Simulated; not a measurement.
A series of runs on Diamond (Fd-3m, 2 atoms a cell).

It takes space group Fd-3m (No. 227, cubic). Conventional cell: a = 3.567 Å, b = 3.567 Å, c = 3.567 Å, α = 90.00°, β = 90.00°, γ = 90.00°. Nearest to C lie 4 C at 1.54 Å.

```xyz
2
Lattice="0.0000 1.7834 1.7834 1.7834 0.0000 1.7834 1.7834 1.7834 0.0000" Properties=species:S:1:pos:R:3 pbc="T T T"
C     0.0000    0.0000    0.0000
C     0.8917    0.8917    0.8917
```

The cell and positions come from the Crystallography Open Database and are kept as given unless a step says otherwise.

Gaps on one mesh (10×10×10 mesh, 47 empty bands, screening to 150 eV, PAW set soft_1 files) as the start is changed. Program: an electronic-structure code.

| run | exact-exchange fraction | start gap (eV) | G0W0 gap (eV) |
| --- | --- | --- | --- |
| PBE | 0 | 4.179 | 5.422 |
| PBE with 10 % exact exchange | 0.1 | 4.926 | 5.647 |
| PBE with 40 % exact exchange | 0.4 | 7.231 | 6.267 |
| PBE with 50 % exact exchange | 0.5 | 8.018 | 6.460 |
| PBE with 75 % exact exchange | 0.75 | 10.018 | 6.914 |

Fit the last column against the exact-exchange fraction by a straight line and predict the withheld run, PBE with 5 % exact exchange (exact-exchange fraction = 0.05). How good is the prediction?

Least squares: the means are x = 0.35 and y = 6.142 eV; Σ(x − x̄)(y − ȳ) = 0.7385 and Σ(x − x̄)² = 0.37, so the slope is 1.996.

G0W0: 5.443 +1.9959 x eV, with an r.m.s. residual of 0.021 eV. It predicts 5.543 eV; the run gave 5.536 eV, a miss of −0.007 eV, 0 % of the range of the series. The prediction is good.

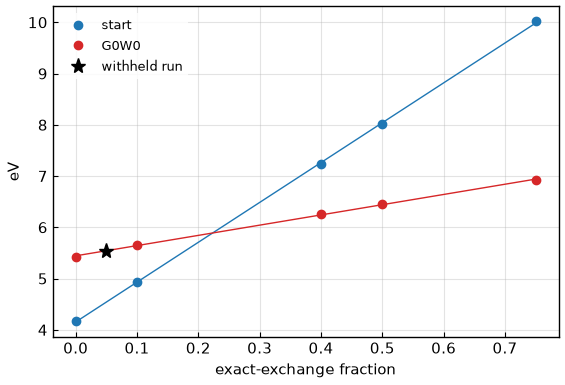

The fit and the withheld run.

The start's gap rises by 7.78 eV per unit and the G0W0 gap by 2.00 eV, 26 % of it: G0W0 removes part of the dependence on its start, not all.

Limits: not at the basis limit.

Wall times in the study that this comes from, which may hold more runs than are used here (G0W0, C, 2 atoms, k-mesh 10×10×10, cutoff 420 eV, 47 empty bands, screening cutoff 150 eV, contour deformation), all on 1 × NVIDIA H100 80GB HBM3 (shared by up to 6 runs) with 3 threads of AMD EPYC 7R13 (Zen 3), shared host:

| level | runs | wall time |
| --- | --- | --- |
| PBE | 1 | 25 s |
| PBEh | 5 | 50 to 68 s each |

[Paths, hosts, dates, memory and timing lines, banners, echoed tables and standing remarks are left out of the program output.]

[Logs are printed without paths, hosts, clocks, repeated set-up lines and the standing remarks that a program may print on its own settings, such as how far it seeks lower states.]

[Runs of the session that timed out or met a known fault of the program may be left out.]

[Cells called generated may have been cut or substituted from an entry of the Crystallography Open Database or the Materials Project.]

[Hosts, paths, dates, database ids (printed as entryN), source tags and the programs' standing remarks are cut or masked in the printed files.]
